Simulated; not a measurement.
# The vacancy V_O in SiO2 (P3_121) at charge +1, part 2 of 2

One charge state (+1) of a vacancy in SiO2 (P3_121), run in a cell of 72 host atoms with 1 O taken out.

Plane-wave PAW DFT, r2SCAN; relaxation and single points of a defect supercell at fixed charge in a uniform background.

So far: The structure; Relaxation, r2SCAN.

### 2. Relaxation, r2SCAN (continued)

Level of this step: plane-wave PAW DFT, r2SCAN; relaxation of all atoms of a defect supercell at fixed charge in a uniform background; PAW set soft_1.

The steps of the relaxation:

```tsv
step	energy less that of the first step (eV)	largest force component (eV/Å)
1	0.0000	4.8329
2	-2.0727	3.1109
3	-3.6483	0.7854
4	-3.7128	0.1224
5	-3.7250	0.0956
6	-3.7306	0.0684
7	-3.7288	0.1643
8	-3.7330	0.0083
```

Relaxation step 7 was tried and not accepted.

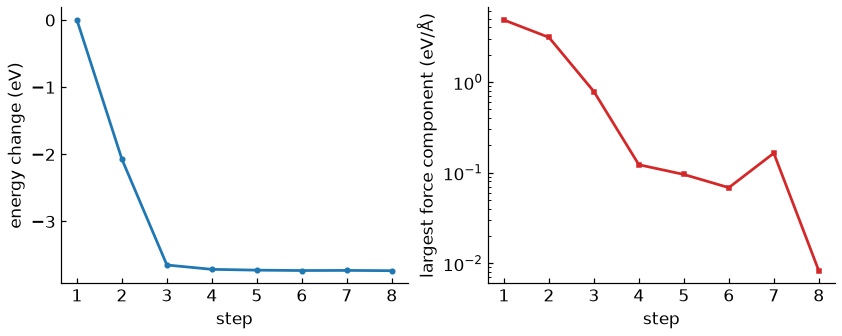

Energy and largest force along the relaxation.

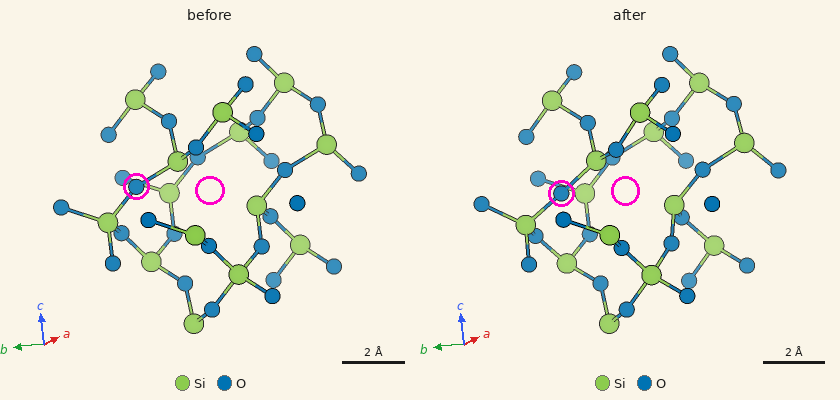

Before and after: the atoms that start within 5 Å of the centre. O33, which moves most, is ringed if it is among them. A ring with no atom in it marks the empty centre. Bonds to atoms that aren't drawn are left out.

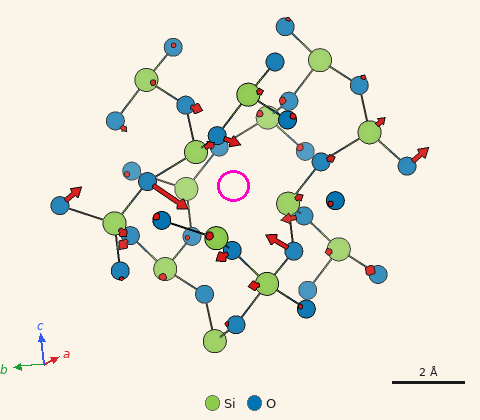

Displacements in the relaxation from the typed sites near the centre, exaggerated, the mean shift taken out; the longest in the cell stands for 0.39 Å. A ring marks the centre wherever it is empty. Bonds to atoms that aren't drawn are left out.

The atoms that moved most (Å, from the sites as typed, ahead of the random displacement, the mean shift of all atoms taken out):

```tsv
atom	dx	dy	dz	length
O33	0.217	-0.203	-0.254	0.391
O4	-0.126	0.137	0.140	0.233
O31	0.046	-0.146	0.112	0.190
O14	0.082	-0.116	-0.077	0.161
O9	-0.078	0.116	-0.008	0.140
O44	-0.122	0.055	-0.038	0.139
O39	-0.112	-0.016	0.073	0.135
O26	0.021	0.091	-0.085	0.127
```

The largest force component ends at 0.0083 eV/Å, within the tolerance of 0.02 eV/Å. The energy fell by 3.73 eV, counted from the randomly displaced start.

Neighbours of the ideal centre at the end:

```tsv
atom	distance (Å)
Si29	1.585
Si10	1.664
O33	2.287
O4	2.490
O9	2.520
O34	2.567
O14	2.574
O15	2.689
```

### 3. Single point on the relaxed structure

Defect states can disperse in a cell of this size, so the energy is taken again at a 2×2×2 shifted mesh, on the relaxed structure. This run also reports how far each state near the gap is spread, and the spin density at the nuclei.

The sampling is now a 2×2×2 shifted mesh.

The input, qp1_M1.point/input.yaml:

```yaml
crystal:
  checkpoint: "../qp1_M1.relax.run"
  host: checkpoint
total_charge: 1
basis:
  ecutwfc: 500
  xc_grid: 2
hamiltonian:
  xc: r2scan
  pseudopotentials: { kind: paw, paw: { folder: soft_1 } }
kpoints:
  mp_grid: { grid: [2, 2, 2], shift: [0.5, 0.5, 0.5] }
magnetization:
  spin_polarized: true
  initial_magnetization: 1
  spin_locking: { lock_magnetization: hard }
scf:
  occupations: { method: fermi_dirac, width: 0.01 }
  max_iter: 80
output:
  forces: true
  eigenvalues: true
  charged_corrections:
    epsilon: [2.49, 2.49, 2.52]
    static_epsilon: [4.64, 4.64, 4.86]
    defect_position: [0.293394, 0.427913, 0.558959]
  eigenstates: { localisation: true }
  populations: true
  efg: {}
checkpoint:
  read: "../qp1_M1.relax.run"
  write: "../qp1_M1.point.run"
  compress: false
  write_wavefunctions: false
  write_every: 100000
```

Command:

```sh
$ dft run input.yaml --threads 8 --pin off --max-ram 22609MiB --backend cpu --events-out ev --progress --plain --runs-dir out
```

Numbers of over 12 decimals in the logs are rounded to 6 here.

What it wrote:

```text
[...]
crystal.checkpoint: the structure is that of <dir>, a `relax` run, at its step 8: its result, under r2scan at a charge of 1 e; 71 atoms read, 0 with a starting moment; crystal.structure_sha256 for this input is
[...]
Crystal: 71 atoms, lattice volume = 908.797 Å³
Basis set: ecut = 500 eV, 23025 PW (Γ), exchange–correlation on 144×144×160 points (8 copies of the dense FFT grid, shifted against one another)
Bands: 260, of which v1, the nominal top of the filled ones, is band 189 counted from 1 (188 counted from 0)
Symmetry: 1 space group operations
[...]
k-points: 4 of 8 (time reversal used)
[...]
Stability of the state it starts from, as read at its close in the collinear treatment: not read, because the mixer in use, unlike msr1, does not test its closes by its own steps (another_mixer); its run was given moments
Starting moments: Σ|m| = 1 μB on 71 of 71 sites; this step starts from the density that it was given
[...]
SCF iter   5: F=-42153.860084 eV  HF=-42153.860084 eV  |F-HF|=4.53e-9  |Δ(HF+E_count)|=   4.27e-8  Δρ=1.11e-6 (↑1.09e-6 ↓1.11e-6)  dr2=3.93e-8  dr2_τ=3.19e-10  dr2_m=3.25e-10  M=1.000 μB ∫|m|=1.069 μB  ethr=2.65e-11  ⟨swp⟩=7.5  Hψ=8322  notcnv=0
SCF 1 converged in 5 iterations: F = -42153.860084 eV  dr2 = 3.93e-8
[...]
this state was not tested for a lower state beside it, because the mixer in use, unlike msr1, does not test its closes by its own steps (another_mixer; see scf.mixing.algorithm and scf.lower_state_search)
SCF converged after 5 iterations
Magnetization: 1.0000 μB (189.0000 up, 188.0000 down)
Absolute magnetization: 1.0734 μB (∫|ρ↑−ρ↓|, with the PAW one-centre terms)
[...]
Per-site moments (μB) at R_I (Å): [(-5.3688181516103224e-6, 0.664214), (0.000150269, 0.661001), (1.921916258127407e-5, 0.664636), [... 68 left out ...]
Free energy (F): -42153.860084 eV
[...]
Internal energy: -42153.860084 eV  (E = F + TS)
E sigma→0 (E₀):  -42153.860084 eV
Fermi energy:    3.685766 (↑ 5.173402, ↓ 3.371166) eV
[...]
--- Forces (eV/Å), atoms counted from 1 ---
  atom   1  Si    -0.00186783    -0.00460411    -0.00687402
  atom   2  Si    -0.00366824    -0.00486230    -0.00558130
  [... 1 atom left out ...]
  atom   4  O      0.00559978    -0.00175021     0.01198979
  [... 4 atoms left out ...]
  atom   9  O      0.00008824     0.00203218    -0.00451212
  atom  10  Si    -0.00421216    -0.00552541     0.00030421
  [... 3 atoms left out ...]
  atom  14  O     -0.00758335     0.01113829     0.00132412
  atom  15  O     -0.00158758     0.00114100    -0.00514121
  [... 9 atoms left out ...]
  atom  25  O      0.00369286     0.00151662     0.00343426
  [... 1 atom left out ...]
  atom  27  Si    -0.00574474     0.00130111     0.00237379
  [... 1 atom left out ...]
  atom  29  Si     0.00628286    -0.00617472    -0.00259109
  [... 3 atoms left out ...]
  atom  33  O      0.00350448    -0.00023003    -0.00253101
  atom  34  O     -0.00075116     0.00015795    -0.00341063
  [... 37 atoms left out ...]
  max |Σ_I F_I| component: 9.56e-4 eV/Å
--- PAW observables at the nuclei: V_zz in 10²¹ V/m², potentials from the cell's mean, atoms counted from 1 ---
  [... 6 lines on atoms farther from the defect left out ...]
  atom   4  O  V_zz =    +9.566584   η = 0.4446   by run symmetry: allowed
            electrostatic potential = -618.492648 V   contact ρ = 2152.293208 e/Å³   contact ρ_s (e/Å³): all electrons +0.326499, valence +0.423293
  [... 8 lines on atoms farther from the defect left out ...]
  atom   9  O  V_zz =    +9.747863   η = 0.3802   by run symmetry: allowed
[...]
atom  10  Si V_zz =    +5.933653   η = 0.1015   by run symmetry: allowed
[...]
atom  14  O  V_zz =    +9.089491   η = 0.0653   by run symmetry: allowed
[...]
atom  15  O  V_zz =    +9.652464   η = 0.1912   by run symmetry: allowed
[...]
atom  25  O  V_zz =    +8.980927   η = 0.2371   by run symmetry: allowed
[...]
atom  27  Si V_zz =    +2.042906   η = 0.6832   by run symmetry: allowed
[...]
atom  29  Si V_zz =    +6.402551   η = 0.2247   by run symmetry: allowed
[...]
atom  33  O  V_zz =    +9.807789   η = 0.3231   by run symmetry: allowed
[...]
atom  34  O  V_zz =    +9.599328   η = 0.1502   by run symmetry: allowed
[...]
F Makov-Payne    = n/a  (the rows are of the electrons' constant alone; dft place-levels tells what screens the charge)
[...]
--- Band table (eV; the first three rows and the last of 8) ---
[...]
[... further k-points left out ...]
--- Löwdin populations: 71 sites ---
  site symbol       q [e]    m [muB]
     0     Si      2.1935     0.0000
     1     Si      2.1850     0.0011
  [... 1 atom left out ...]
     3      O      6.7540     0.0593
  [... 4 atoms left out ...]
     8      O      6.7622     0.0251
     9     Si      2.4025     0.3361
  [... 3 atoms left out ...]
    13      O      6.7513     0.0599
    14      O      6.7579     0.0454
  [... 9 atoms left out ...]
    24      O      6.7915     0.0008
  [... 1 atom left out ...]
    26     Si      2.1846     0.0021
  [... 1 atom left out ...]
    28     Si      2.3814     0.2800
  [... 3 atoms left out ...]
    32      O      6.7551     0.0463
    33      O      6.7537     0.0326
  [... 37 atoms left out ...]
  spilling = 0.013757 (of n_electrons = 377.000000)
```

Elapsed: 2.4 min, on 8 threads of Arm Neoverse V2, shared host; peak memory 9.8 GiB.

Under r2SCAN at a 2×2×2 shifted mesh the largest force component on this structure is 0.01 eV/Å.

States next to the filling edge at the first k-point, on the run's own zero (eigenstates.tsv). The participation number counts the atoms that a state is spread over, of 71; bands count from 0.

```tsv
spin	band	energy (eV)	occupation	participation	largest share on	share
down	182	1.790	1.00	28.3	O71	0.08
down	183	1.851	1.00	34.9	O60	0.05
down	184	1.866	1.00	29.1	O7	0.07
down	185	1.914	1.00	32.0	O24	0.08
down	186	1.930	1.00	32.4	O17	0.06
down	187	1.948	1.00	25.8	O61	0.08
down	188	4.790	0.00	5.1	Si10	0.31
down	189	8.888	0.00	8.5	Si10	0.23
down	190	9.510	0.00	52.3	Si10	0.05
down	191	9.974	0.00	41.9	Si29	0.05
down	192	10.085	0.00	43.4	Si29	0.07
up	183	1.847	1.00	35.1	O60	0.05
up	184	1.863	1.00	29.4	O7	0.07
up	185	1.911	1.00	31.0	O24	0.08
up	186	1.926	1.00	31.1	O17	0.07
up	187	1.944	1.00	25.2	O61	0.08
up	188	2.590	1.00	6.8	Si10	0.26
up	189	7.770	0.00	4.9	Si29	0.32
up	190	9.386	0.00	57.6	Si10	0.04
up	191	9.781	0.00	25.1	Si29	0.10
up	192	9.900	0.00	26.9	Si29	0.10
up	193	10.195	0.00	41.2	Si29	0.06
```

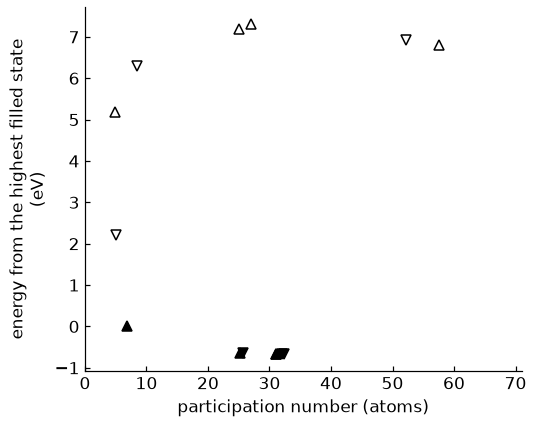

States next to the filling edge at the first k-point: energy against spread. Filled marks are occupied, open marks empty; triangles up and down are the spins.

Under r2SCAN at the first k-point of a 2×2×2 shifted mesh, the highest filled state is spin up, spread over 7 of 71 atoms, and the lowest empty one, 2.20 eV above it, is spin down, spread over 5 of 71 atoms.

Valence electrons by atom (Löwdin), nearest atoms first, with the excess over far atoms of the same element, which can also hold differences between inequivalent host sites (the log counts sites from 0):

```tsv
atom	distance from the centre (Å)	electrons	excess
Si29	1.59	2.381	0.189
Si10	1.66	2.403	0.210
O33	2.29	6.755	-0.032
O4	2.49	6.754	-0.033
O9	2.52	6.762	-0.025
O34	2.57	6.754	-0.033
O14	2.57	6.751	-0.036
O15	2.69	6.758	-0.029
```

The largest moments in the atoms' spheres: O14 0.05, O4 0.05, O15 0.04, O33 0.04, Si10 0.03, O34 0.03 μB.

Isotropic hyperfine couplings from the contact spin densities (Fermi contact term with core polarisation, no dipolar part), the largest:

```tsv
atom	isotope	distance from the centre (Å)	contact spin density (e/Å³)	A (MHz)
Si10	29Si	1.66	2.56	-337.3
Si29	29Si	1.59	1.95	-257.1
O15	17O	2.69	0.596	-53.5
O9	17O	2.52	0.486	-43.6
O14	17O	2.57	0.471	-42.3
O34	17O	2.57	0.402	-36.1
O33	17O	2.29	0.363	-32.6
O4	17O	2.49	0.326	-29.3
Si37	29Si	4.14	0.0969	-12.8
Si12	29Si	4.22	0.0949	-12.5
```

From the caveats of place-levels on the r2SCAN run of this state at a 2×2×2 shifted mesh, each cut to its opening words:

- charge +1 (1 μB): its displacements don't fall off away from the defect: farther atoms stand 0.039 Å off the host's places
- charge +1 (1 μB): flagged: stability check not made

### 4. Results

| Quantity | Value |
| --- | --- |
| charge | +1 |
| total moment | 1.00 μB, locked in the input |
| energy gained in the first finished relaxation of this state as set up | 3.73 eV, from the randomly displaced start |
| largest displacement from the ideal sites | 0.39 Å |
| atoms nearest to the centre | Si 1.59, Si 1.66, O 2.29, O 2.49, O 2.52, O 2.57, O 2.57 Å |
| highest filled state at the first k-point | spin up, spread over 7 of 71 atoms |
| lowest empty state at the first k-point | 2.20 eV above it, spin down, spread over 5 of 71 atoms |
| largest contact hyperfine coupling | -337 MHz (29Si, Si10) |

**Reading.** At charge +1 the cell relaxes by 3.73 eV from its start (a figure that depends in part on that start) in its first finished relaxation; after the last one (r2SCAN) atoms stand up to 0.39 Å from the ideal sites; at the first k-point the highest filled state is spread over 7 of 71 atoms and the lowest empty one lies 2.20 eV above it. place-levels (r2SCAN) holds charge +1 at 1 μB, and puts (+2/+1) at 2.74 eV (no change of the lowest state) and (+1/0) at 0.80 eV (no change of the lowest state) above the valence top, with a gap of 6.60 eV. The energy fell by 3.733 eV from the randomly displaced start; against the sites as typed, O33 ends farthest off, by 0.39 Å, once the mean shift is taken out. Against a neutral run at the same places, place-levels reads the difference in charge as narrow (0.92 Å where it is widest against the cell, wide from 1.48 Å); the carrier so read can be that of either run. Limits: r2SCAN makes the gap too small and tends to spread out bound carriers.

[Logs are printed without paths, hosts, clocks, repeated set-up lines and the standing remarks that a program may print on its own settings, such as how far it seeks lower states.]

[Hosts, paths, dates, database ids (printed as entryN), source tags and the programs' standing remarks are cut or masked in the printed files.]

[A defect's name tells the site on which it was built; relaxed atoms can leave that site.]

[For some hosts the program warned that the k-mesh of the response run may be too coarse for force constants and the static dielectric constant; such warnings are not shown here.]
